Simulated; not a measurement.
# The gap of ZnInGaO₄ as spectra show it

ZnInGaO₄, trigonal, space group R3m (No. 160), a = 3.361 Å and c = 26.140 Å. Calculated with the PBE functional and spin–orbit coupling (a plane-wave cutoff of 420 eV and 8 × 8 × 8 k-points); the density of states was taken on 14 × 14 × 14 k-points. Each shell's density of states is weighted with its atomic cross section and broadened (Gaussian of 0.45 eV, Lorentzian of 0.05 eV). The inverse spectrum is the broadened density of empty states without matrix elements.

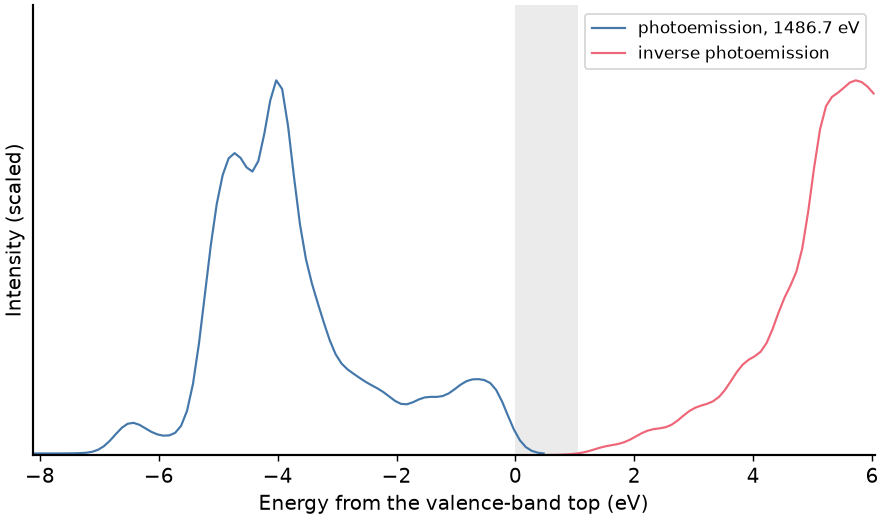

The levels leave a gap of 1.0 eV (shaded). Read at a tenth of each curve's maximum in the plot, the two spectra stand 2.9 eV apart: the photoemission edge lies 0.1 eV below the highest filled state and the inverse spectrum sets in 1.7 eV above the lowest empty state, since few states lie there. By the density of states the highest filled states are mainly O 2p (86 %). Weighted with their cross sections, the filled states in the plot are mainly Zn 3d (75 %).

PBE puts filled localised shells such as Zn 3d too high; measured ones lie deeper as a rule. PBE as a rule gives too small a gap. The run says nothing on whether this crystal structure is the stable one.

Measured cost: 4.3 min on 4 threads of Arm Neoverse V2, shared host (SCF, bands and DOS, PBE, spin-orbit, ZnInGaO4, 7 atoms, k-mesh 8×8×8, cutoff 420 eV, dense mesh 14×14×14).
